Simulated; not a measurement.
**Single-point calculation of LaGdBr$_{2}$O$_{2}$**

The run: single-point calculation of LaGdBr$_{2}$O$_{2}$ (P4mm, 6 atoms in the cell). Method and program: DFT PBEsol+U, scalar-relativistic, plane waves, PAW, Ueff = 5 eV on Gd f, spin-polarised.

The structure derives from a Materials Project entry. Figures and captions count atoms from 1; the log counts them from 0 in places.

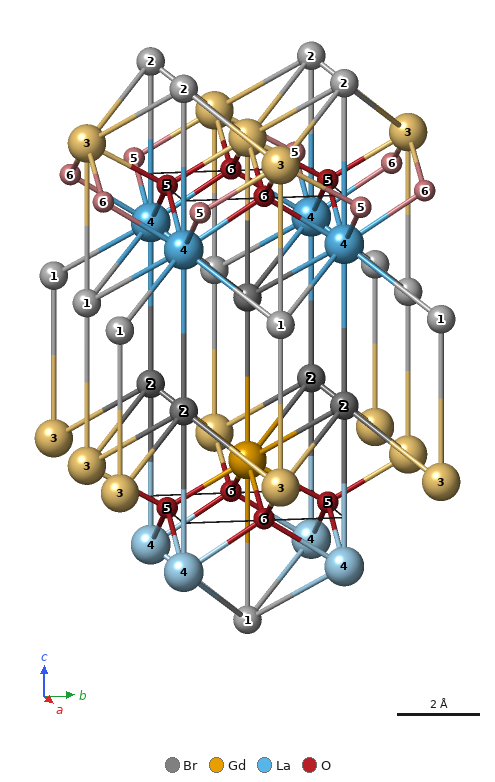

The structure as given in the input (ball-and-stick view of the cell of the calculation, seen slightly off an axis; neighbours outside the cell are drawn fainter; atoms are numbered from 1 in the order of the input). An atom can appear more than once, as a periodic image.

## Results in brief

```json
{"quantity": "outcome", "value": "converged"}
{"quantity": "space group (tolerance 0.01 Å)", "value": "P4mm (99)"}
{"quantity": "electrons treated", "value": "55"}
{"quantity": "free energy", "value": "−21996.3286 eV"}
{"quantity": "Fermi energy", "value": "8.798 eV"}
{"quantity": "gap on the k-point mesh", "value": "3.78 eV"}
{"quantity": "net moment of the cell", "value": "7.00 μB"}
{"quantity": "integrated absolute moment", "value": "7.11 μB"}
{"quantity": "pressure", "value": "−4.52 GPa"}
{"quantity": "largest force (length of the vector)", "value": "0.522 eV/Å"}
{"quantity": "hardware", "value": "8 threads of Arm Neoverse V1, 24 GiB of memory available, shared host"}
{"quantity": "wall time", "value": "6 s (CPU time 40 s)"}
{"quantity": "peak memory", "value": "0.75 GiB"}
```

## Remarks

The electronic state found may not be the lowest one. DFT+U on an f shell has many self-consistent states, and spin–orbit coupling is left out here.

## The input
```yaml
crystal:
  lattice:
    - [4.0480398, 0.0, 0.0]
    - [0.0, 4.0480398, 0.0]
    - [0.0, 0.0, 8.07616566]
  atoms:
    - { symbol: Br, position: [0.5, 0.5, 0.649147] }
    - { symbol: Br, position: [0.0, 0.0, 0.347403] }
    - { symbol: Gd, position: [0.5, 0.5, 0.144518], spin: 7.0 }
    - { symbol: La, position: [0.0, 0.0, 0.848337] }
    - { symbol: O, position: [0.5, 0.0, 0.005298] }
    - { symbol: O, position: [0.0, 0.5, 0.005298] }
basis:
  ecutwfc: 420
kpoints:
  mp_grid: { grid: [4, 4, 2] }
hamiltonian:
  xc: pbesol
  hubbard: { sites: [{ species: Gd, l: f, u_eff: 5.0 }] }
scf:
  occupations: { method: gaussian, width: 0.1 }
  lower_state_search: "off"
output:
  forces: true
  stress: true
  eigenvalues: true
  populations: true
  hubbard: { sites: [{ species: Gd, l: f }] }
magnetization:
  spin_polarized: true
```

Run as:
```bash
dft run input.yaml --threads 8 --pin off --max-ram 14336MiB --backend cpu --events-out ev --progress --plain --runs-dir out
```

## Output
```
Br: projections on atomic orbitals take those of the free atom [Ar 3d10] 4s2 4p5, of charge +0.00 (hamiltonian.pseudopotentials.projection_atoms); the dataset's partial waves leave at most 2.8e-6 of an orbital's norm unspanned inside its sphere
Gd: projections on atomic orbitals take those of the free atom [Kr 4d10] 4f7 5s2 5p6 5d1 6s2, of charge +0.00 (hamiltonian.pseudopotentials.projection_atoms); the dataset's partial waves leave at most 2.5e-4 of an orbital's norm unspanned inside its sphere
La: projections on atomic orbitals take those of the free atom [Kr 4d10] 4f0 5s2 5p6 5d1 6s2, of charge +0.00 (hamiltonian.pseudopotentials.projection_atoms); the dataset's partial waves leave at most 1.9e-5 of an orbital's norm unspanned inside its sphere
O: projections on atomic orbitals take those of the free atom [He] 2s2 2p4, of charge +0.00 (hamiltonian.pseudopotentials.projection_atoms); the dataset's partial waves leave at most 1.9e-8 of an orbital's norm unspanned inside its sphere
Engine: dft, aarch64-unknown-linux-gnu
Pseudopotentials: kind: paw
Pseudopotential: Br, paw, valence charge 7, recommended cutoff 420 eV (normal), Br.paw
Pseudopotential: Gd, paw, valence charge 18, recommended cutoff 420 eV (normal), Gd.paw
Pseudopotential: La, paw, valence charge 11, recommended cutoff 420 eV (normal), La.paw
Pseudopotential: O, paw, valence charge 6, recommended cutoff 420 eV (normal), O.paw
Functional definition: PBEsol
  exchange = pbesol_x
  correlation = pbesol_c
Crystal: 6 atoms, lattice volume = 132.341 Å³
Basis set: ecut = 420 eV, 2587 PW (Γ), exchange–correlation on 60×60×108 points (8 copies of the dense FFT grid, shifted against one another)
Bands: 38, of which v1, the nominal top of the filled ones, is band 28 counted from 1 (27 counted from 0)
Symmetry: 8 space group operations
Space group: P4mm (ITA 99), of the structure as read, at distance tolerance 5.1e-5 Å
Magnetic group: BNS 99.163 (UNI 823), of the structure as read, at distance tolerance 5.1e-5 Å
k-points: 12 of 32
Non-local potential: Br, projectors of the file, l = 0: 2, l = 1: 2, l = 2: 2
Non-local potential: Gd, projectors of the file, l = 0: 3, l = 1: 2, l = 2: 2, l = 3: 3
Non-local potential: La, projectors of the file, l = 0: 3, l = 1: 2, l = 2: 2, l = 3: 3
Non-local potential: O, projectors of the file, l = 0: 2, l = 1: 2, l = 2: 1
PAW form: soft (Blöchl's): semilocal exchange-correlation on the pseudo side does not see the compensation charge
PAW frozen core: Br, regenerated for the run's functional, and the local potential with it (the file was generated under x = pbe(κ = 0.804, μ = 0.2195149727645171), c = pbe(β = 0.06672455060314922))
PAW frozen core: Gd, regenerated for the run's functional, and the local potential with it (the file was generated under x = pbe(κ = 0.804, μ = 0.2195149727645171), c = pbe(β = 0.06672455060314922))
PAW frozen core: La, regenerated for the run's functional, and the local potential with it (the file was generated under x = pbe(κ = 0.804, μ = 0.2195149727645171), c = pbe(β = 0.06672455060314922))
PAW frozen core: O, regenerated for the run's functional, and the local potential with it (the file was generated under x = pbe(κ = 0.804, μ = 0.2195149727645171), c = pbe(β = 0.06672455060314922))
PAW one-centre angular grid: Br, 110 points (default); XC on 64 Gauss nodes
PAW one-centre angular grid: Gd, 590 points (default); XC on 64 Gauss nodes
PAW one-centre angular grid: La, 590 points (default); XC on 64 Gauss nodes
PAW one-centre angular grid: O, 110 points (default); XC on 64 Gauss nodes
Initial density: superposition of atomic densities (chi_scale 0.1, normalization cell, long waves kept (reshape's long-wave potential 0.07 eV rms))
Starting moments: Σ|m| = 7 μB on 1 of 6 sites
Initial wavefunctions: pseudopotential atomic-orbital guess
Functional: x = pbesol(κ = 0.804, μ = 0.12345679012345678), c = pbesol(β = 0.046)
SCF iter   1: F=—  HF=-21997.156232 eV  |F-HF|=—  |Δ(HF+E_count)|=         —  Δρ=1.61e-1 (↑1.40e-1 ↓1.61e-1)  dr2=1.92e2  dr2_m=2.91e0  M=4.005 μB ∫|m|=4.140 μB  β_m=0.30  ethr=3.10e-3  ⟨swp⟩=6.7  Hψ=3434  notcnv=0
preconditioner: auto → Kerker (q_TF=auto, 2.357 Å⁻¹)  [metal: Δε(μ)=0.005 eV  Ē_g=9.335 eV  σ=0.100 eV  W_gap=0.03  n_scr=38 (ndim 8)  ℏωp=22.4 eV  f_vac=0.000  D(μ)=27.27/eV (n_scr^D=506)]
spin=Collinear: Kerker preconditioning applied to the charge; magnetization (m = ρ↑ − ρ↓) channel mixes plain (no charge-response kernel on spin).
SCF iter   2: F=—  HF=-22014.566743 eV  |F-HF|=—  |Δ(HF+E_count)|=    1.74e1  Δρ=4.87e-1 (↑4.87e-1 ↓2.56e-1)  dr2=1.04e3  dr2_m=2.31e1  M=0.520 μB ∫|m|=0.876 μB  β_m=0.30  ethr=3.10e-3  ⟨swp⟩=8.3  Hψ=3793  notcnv=0  defer=62
SCF iter   3: F=—  HF=-21992.978475 eV  |F-HF|=—  |Δ(HF+E_count)|=    2.16e1  Δρ=1.86e-1 (↑1.55e-1 ↓1.86e-1)  dr2=5.00e0  dr2_m=3.48e1  M=7.000 μB ∫|m|=7.170 μB  β_m=1.00  ethr=3.10e-3  ⟨swp⟩=7.0  Hψ=2933  notcnv=0  defer=62
SCF iter   4: F=—  HF=-21987.102331 eV  |F-HF|=—  |Δ(HF+E_count)|=    5.88e0  Δρ=2.61e-2 (↑1.70e-2 ↓2.61e-2)  dr2=3.03e0  dr2_m=1.66e-1  M=7.000 μB ∫|m|=7.147 μB  β_m=1.00  ethr=3.10e-3  ⟨swp⟩=3.5  Hψ=2356  notcnv=0  defer=116
SCF iter   5: F=—  HF=-21991.915912 eV  |F-HF|=—  |Δ(HF+E_count)|=    4.81e0  Δρ=1.26e-2 (↑1.12e-2 ↓1.26e-2)  dr2=1.45e0  dr2_m=2.65e-3  M=7.000 μB ∫|m|=7.030 μB  β_m=0.30  ethr=3.10e-3  ⟨swp⟩=5.2  Hψ=2394  notcnv=0  defer=104
Mixer restart at iter 5: flushing history
spin-set hold released at iteration 5 (site moments contracting): the magnetisation degrees of freedom join the quasi-Newton model from the next iteration; the mixer history was flushed
SCF iter   6: F=—  HF=-21994.125438 eV  |F-HF|=—  |Δ(HF+E_count)|=    2.21e0  Δρ=4.11e-3 (↑4.11e-3 ↓4.01e-3)  dr2=7.05e-1  dr2_m=4.12e-4  M=7.000 μB ∫|m|=7.095 μB  β_m=0.58  ethr=2.64e-3  ⟨swp⟩=4.2  Hψ=2178  notcnv=0  defer=104
SCF iter   7: F=—  HF=-21996.557905 eV  |F-HF|=—  |Δ(HF+E_count)|=    2.43e0  Δρ=9.36e-3 (↑7.24e-3 ↓9.36e-3)  dr2=5.59e-1  dr2_m=2.48e-3  M=7.000 μB ∫|m|=7.097 μB  β_m=0.52  ethr=1.28e-3  ⟨swp⟩=3.5  Hψ=1854  notcnv=0  defer=104
SCF iter   8: F=—  HF=-21996.393477 eV  |F-HF|=—  |Δ(HF+E_count)|=   1.64e-1  Δρ=3.53e-3 (↑2.13e-3 ↓3.53e-3)  dr2=2.39e-1  dr2_m=4.35e-3  M=7.000 μB ∫|m|=7.103 μB  β_m=0.76  ethr=1.02e-3  ⟨swp⟩=4.2  Hψ=2225  notcnv=0  defer=56
SCF iter   9: F=—  HF=-21996.362407 eV  |F-HF|=—  |Δ(HF+E_count)|=   3.11e-2  Δρ=1.84e-3 (↑1.84e-3 ↓1.62e-3)  dr2=1.22e-1  dr2_m=1.04e-4  M=7.000 μB ∫|m|=7.104 μB  β_m=0.88  ethr=4.35e-4  ⟨swp⟩=3.8  Hψ=2028  notcnv=0  defer=63
SCF iter  10: F=—  HF=-21996.333880 eV  |F-HF|=—  |Δ(HF+E_count)|=   2.85e-2  Δρ=3.41e-3 (↑2.26e-3 ↓3.41e-3)  dr2=3.46e-2  dr2_m=3.76e-3  M=7.000 μB ∫|m|=7.102 μB  β_m=0.75  ethr=2.22e-4  ⟨swp⟩=4.2  Hψ=1738  notcnv=0  defer=61
SCF iter  11: F=—  HF=-21996.328957 eV  |F-HF|=—  |Δ(HF+E_count)|=   4.92e-3  Δρ=1.97e-3 (↑5.91e-4 ↓1.97e-3)  dr2=3.91e-3  dr2_m=1.84e-3  M=7.000 μB ∫|m|=7.106 μB  β_m=0.87  ethr=6.29e-5  ⟨swp⟩=2.9  Hψ=1516  notcnv=0  defer=65
SCF iter  12: F=—  HF=-21996.328722 eV  |F-HF|=—  |Δ(HF+E_count)|=   2.35e-4  Δρ=2.64e-4 (↑1.00e-4 ↓2.64e-4)  dr2=2.85e-4  dr2_m=1.30e-5  M=7.000 μB ∫|m|=7.108 μB  β_m=0.94  ethr=7.10e-6  ⟨swp⟩=2.8  Hψ=1828  notcnv=0  defer=68
SCF iter  13: F=—  HF=-21996.328644 eV  |F-HF|=—  |Δ(HF+E_count)|=   7.75e-5  Δρ=5.49e-5 (↑4.10e-5 ↓5.49e-5)  dr2=3.56e-5  dr2_m=5.70e-7  M=7.000 μB ∫|m|=7.108 μB  β_m=0.97  ethr=5.18e-7  ⟨swp⟩=2.1  Hψ=1518  notcnv=0  defer=69
SCF iter  14: F=—  HF=-21996.328644 eV  |F-HF|=—  |Δ(HF+E_count)|=   2.47e-8  Δρ=1.45e-5 (↑1.29e-5 ↓1.45e-5)  dr2=4.47e-6  dr2_m=2.99e-9  M=7.000 μB ∫|m|=7.108 μB  β_m=0.98  ethr=6.47e-8  ⟨swp⟩=2.0  Hψ=1623  notcnv=0  defer=63
SCF iter  15: F=—  HF=-21996.328644 eV  |F-HF|=—  |Δ(HF+E_count)|=   5.80e-7  Δρ=6.84e-6 (↑6.84e-6 ↓6.36e-6)  dr2=1.57e-6  dr2_m=1.81e-9  M=7.000 μB ∫|m|=7.108 μB  β_m=0.99  ethr=8.12e-9  ⟨swp⟩=2.2  Hψ=1290  notcnv=0  defer=63
SCF iter  16: F=—  HF=-21996.328643 eV  |F-HF|=—  |Δ(HF+E_count)|=   3.44e-7  Δρ=5.99e-6 (↑5.96e-6 ↓5.99e-6)  dr2=3.87e-7  dr2_m=3.78e-10  M=7.000 μB ∫|m|=7.108 μB  β_m=0.94  ethr=2.86e-9  ⟨swp⟩=2.0  Hψ=1291  notcnv=0  defer=63
SCF iter  17: F=—  HF=-21996.328643 eV  |F-HF|=—  |Δ(HF+E_count)|=   6.88e-8  Δρ=3.60e-6 (↑3.60e-6 ↓2.83e-6)  dr2=1.12e-7  dr2_m=1.27e-9  M=7.000 μB ∫|m|=7.108 μB  β_m=0.93  ethr=7.03e-10  ⟨swp⟩=2.0  Hψ=1500  notcnv=0  defer=63
iter 18 met the thresholds in force, and the SCF goes on: an eigenvalue changes by 0.56 meV, over its tolerance of 0.50 meV (output.eigenvalues, Limitations)
SCF iter  18: F=-21996.328643 eV  HF=-21996.328643 eV  |F-HF|=1.52e-8  |Δ(HF+E_count)|=   1.76e-8  Δρ=1.13e-6 (↑1.13e-6 ↓9.02e-7)  dr2=1.86e-8  dr2_m=1.32e-10  M=7.000 μB ∫|m|=7.108 μB  β_m=0.90  ethr=1.82e-10  ⟨swp⟩=15.2  Hψ=5565  notcnv=0
SCF iter  19: F=-21996.328643 eV  HF=-21996.328643 eV  |F-HF|=1.66e-9  |Δ(HF+E_count)|=   3.95e-9  Δρ=3.81e-7 (↑3.62e-7 ↓3.81e-7)  dr2=2.62e-9  dr2_m=6.31e-12  M=7.000 μB ∫|m|=7.108 μB  ethr=3.38e-11  ⟨swp⟩=2.5  Hψ=2653  notcnv=0
SCF 1 converged in 19 iterations: F = -21996.328643 eV  dr2 = 2.62e-9
  greatest PAW one-centre occupation: 0.998 electrons in one spin orbital (limit 2), on the Gd atom at site 2 (counted from 0), in its partial waves of l = 0
```

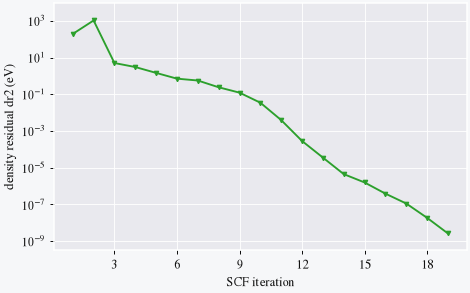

Convergence of the self-consistent field: density residual dr2 against the SCF iteration. The residual comes down, with one marked jump up, by a factor of about 5, at step 2.

```
SCF converged after 19 iterations
an eigenvalue changed by more than its tolerance at an iteration that met the thresholds in force, so the SCF went on 1 time: the last check found none over its tolerance
Magnetization: 7.0000 μB (31.0000 up, 24.0000 down)
Absolute magnetization: 7.1078 μB (∫|ρ↑−ρ↓|, with the PAW one-centre terms)
Spin contamination: 0.0082 ħ² per cell (⟨S²⟩ above its minimum at these occupations)
Per-site moments (μB) at R_I (Å): [(-0.0006529611627650202, 1.3544330089582017), (-0.013113063675049117, 1.3605062391260487), (6.860850834116326, 0.955082307038093), (0.00014684527531578205, 0.985139079716581), (-0.015877279231029974, 0.955082307038093), (-0.015877279231030397, 0.955082307038093)]
Free energy (F): -21996.328643 eV
Harris-Foulkes:  -21996.328643 eV  (|F-HF|=1.66e-9)
Internal energy: -21996.328643 eV  (E = F + TS)
E sigma→0 (E₀):  -21996.328643 eV
Fermi energy:    8.798024 eV
--- Per-component energies (eV) ---
  E_band       = -154.716624
  E_kinetic    = 1209.678224
  E_local      = -5253.662963  (includes V_loc(G=0)·N_el)
  E_nonlocal   = 625.612474
  E_hartree    = 2171.048645
  E_xc         = -1040.318194
  E_vxc        = -796.323879  (∫ρ·V_xc dr)
  E_hubbard    = 0.136150  (on-site DFT+U / exact-exchange correction)
  E_vhub       = -17.342999  (the Hubbard potential's part of the band-sum identity)
  E_paw        = -16385.519617  (= ΣΔE_a)
  E_vpaw       = -264.781782  (= ΣTr[D̂ρ^β])
  E_aug_tail   = 0.004833  (compensation charges beyond the density's cutoff)
  E_ewald      = -3324.393994
  E_core_change = 1.085797  (= ΣΔE_core)
  E_smearing   = -0.000000  (= −TS)
  E_closure    = 0.000000  (closes the sum)
  Σ components = -21996.328643   (vs F -21996.328643, Δ=0.00e0)
--- Forces (eV/Å), atoms counted from 1 ---
  atom   1  Br     0.00000000     0.00000000     0.25148343
  atom   2  Br    -0.00000000     0.00000000    -0.22833597
  atom   3  Gd    -0.00000000     0.00000000    -0.52225512
  atom   4  La     0.00000000     0.00000000     0.49649324
  atom   5  O      0.00000000     0.00000000     0.00128168
  atom   6  O     -0.00000000    -0.00000000     0.00128168
  max |Σ_I F_I| component: 5.11e-5 eV/Å
--- Stress (GPa, compression-positive) ---
       -4.874419       0.000000      -0.000000
        0.000000      -4.874419       0.000000
       -0.000000       0.000000      -3.811855
  P = ⅓ Tr σ = -4.5202 GPa (-45.202 kbar)
--- Band table (eV; the first three rows and the last of 24) ---
  k-point 0 ↑: bands = ["-36.3826", "-23.2321", "-14.0555", "-13.6914", "-13.6914", "-9.6199", "-8.8644", "-6.9159", "-6.9159", "-6.7915", "-6.0496", "-5.5089", "1.4401", "1.4403", "1.4403", "1.4825", "1.4909", "1.4909", "1.5249", "3.7302", "4.3116", "4.3116", "4.4288", "4.8885", "5.6762", "5.6762", "5.9269", "5.9269", "6.8890", "6.8890", "6.9104", "10.6857", "10.8071", "11.3849", "11.6410", "11.6410", "11.6831", "11.7961"]
  k-point 1 ↑: bands = ["-36.3826", "-23.2321", "-14.0553", "-13.6914", "-13.6914", "-9.6258", "-8.8644", "-6.9159", "-6.9159", "-6.7233", "-6.1458", "-5.4730", "1.4404", "1.4404", "1.4453", "1.4825", "1.4906", "1.4906", "1.5249", "3.4307", "4.3276", "4.3276", "4.4270", "5.4387", "5.4387", "5.7891", "6.1420", "6.4720", "6.4720", "6.5541", "6.5541", "10.7481", "11.2374", "11.3817", "11.6456", "11.6456", "11.7379", "11.8022"]
  k-point 2 ↑: bands = ["-36.3794", "-23.2081", "-14.0554", "-13.8726", "-13.6835", "-9.6639", "-9.0303", "-7.0793", "-6.8885", "-6.1536", "-5.8102", "-5.7910", "1.4060", "1.4432", "1.4495", "1.4693", "1.4717", "1.5080", "1.5085", "3.9645", "4.4208", "4.4507", "4.5498", "4.9991", "5.3435", "5.4489", "5.7977", "5.8833", "6.3508", "6.6598", "6.7010", "11.1345", "11.3440", "11.5309", "11.5325", "11.6424", "11.6777", "11.7575"]
  k-point 11 ↓: bands = ["-33.3063", "-23.1362", "-12.3340", "-12.3340", "-11.6674", "-9.1933", "-9.1933", "-7.0970", "-6.1546", "-5.9269", "-5.7025", "-5.7025", "3.6366", "4.1966", "4.4913", "4.4913", "5.3454", "5.3454", "5.7305", "5.8884", "5.9181", "6.0594", "6.0594", "6.3809", "11.4943", "11.4943", "11.5367", "11.5754", "11.6051", "11.6051", "11.7184", "11.7184", "11.7488", "11.7591", "11.8353", "11.9111", "11.9111", "11.9765"]
Occupation matrices written to [file]
--- Löwdin populations: 6 sites ---
  site symbol       q [e]    m [muB]
     0     Br      7.2121    -0.0008
     1     Br      7.2910    -0.0136
     2     Gd     17.0393     7.0359
     3     La     10.2416     0.0006
     4      O      6.5462    -0.0133
     5      O      6.5462    -0.0133
  spilling = 0.002247 (of n_electrons = 55.000000)
--- Occupation matrices: 1 shell (run DFT+U table (all-electron-ortho-atomic); ε = 7.02e-5) ---
  Gd2 f_4F: site group C4v (4mm)
  Gd2 f_4F up     Tr n = 6.9956  λ = 0.998 0.999 0.999 0.999 1.000 1.000 1.000  [z(x2-y2) 1.00 B1(1.00) | z3 1.00 A1(1.00) | 2× x(x2-3y2) 0.46 E(1.00) | 3× xyz 0.33 E(0.67)]
  Gd2 f_4F dn     Tr n = 0.0505  λ = 0.004 0.004 0.006 0.007 0.009 0.009 0.013  [2× xz2 0.46 E(1.00) | z3 1.00 A1(1.00) | xyz 1.00 B2(1.00) | 2× x(x2-3y2) 0.46 E(1.00) | z(x2-y2) 1.00 B1(1.00)]
  Tr n, λ and their labels are of the run-group-symmetrised matrices; stabiliser: 8 of 16 elements of G0×{1,Θ} (closed), max defect 4.0e-15 at τ = 1.5e-5
```

## File populations.tsv
```
# site	symbol	l	j	q_up	q_dn
# orbitals = lowdin
# n_electrons = 55.000000
# spilling = 0.002247
# projection_atom_Br: [Ar 3d10] 4s2 4p5
# projection_atom_Gd: [Kr 4d10] 4f7 5s2 5p6 5d1 6s2
# projection_atom_La: [Kr 4d10] 4f0 5s2 5p6 5d1 6s2
# projection_atom_O: [He] 2s2 2p4
0	Br	0_4S	-	0.919470	0.919357
0	Br	1_4P	-	2.686170	2.687088
1	Br	0_4S	-	0.931796	0.931135
1	Br	1_4P	-	2.706912	2.721169
2	Gd	0_5S	-	0.987184	0.988653
2	Gd	0_6S	-	0.204360	0.193048
2	Gd	1_5P	-	2.987612	2.984146
2	Gd	2_5D	-	0.861446	0.772622
2	Gd	3_4F	-	6.996965	0.063215
3	La	0_5S	-	0.973369	0.973155
3	La	0_6S	-	0.196118	0.196183
3	La	1_5P	-	2.973667	2.973732
3	La	2_5D	-	0.828728	0.829964
3	La	3_4F	-	0.149199	0.147489
4	O	0_2S	-	0.844350	0.845149
4	O	1_2P	-	2.422119	2.434600
5	O	0_2S	-	0.844350	0.845149
5	O	1_2P	-	2.422119	2.434600
```

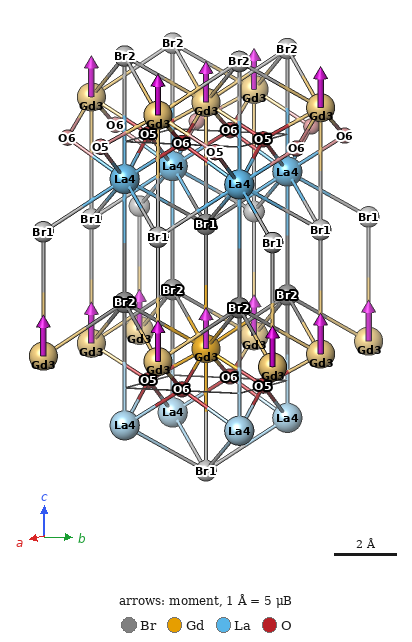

Magnetic moments of the sites as pink arrows (ball-and-stick view of the cell of the calculation, seen slightly off an axis; neighbours outside the cell are drawn fainter; atoms are numbered from 1 in the order of the input); small moments hardly show. The run is collinear, so the axis drawn is arbitrary. Site moments: Gd3 (6.86 μB). They are counted near the atoms and needn't add up to the moment of the cell.

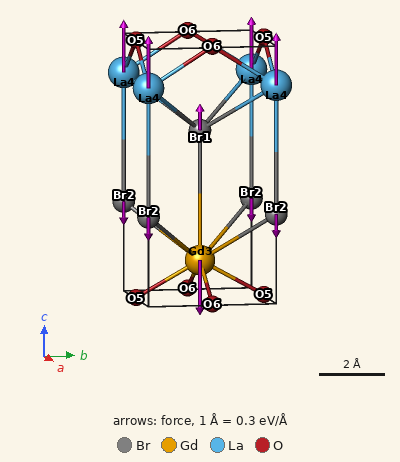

Forces on the atoms as pink arrows (ball-and-stick view of the cell of the calculation, seen slightly off an axis; atoms are numbered from 1 in the order of the input); the smallest are left out. The largest act on Gd3 (0.52 eV/Å); La4 (0.50 eV/Å); Br1 (0.25 eV/Å); Br2 (0.23 eV/Å). The geometry is not a stationary point of this energy.
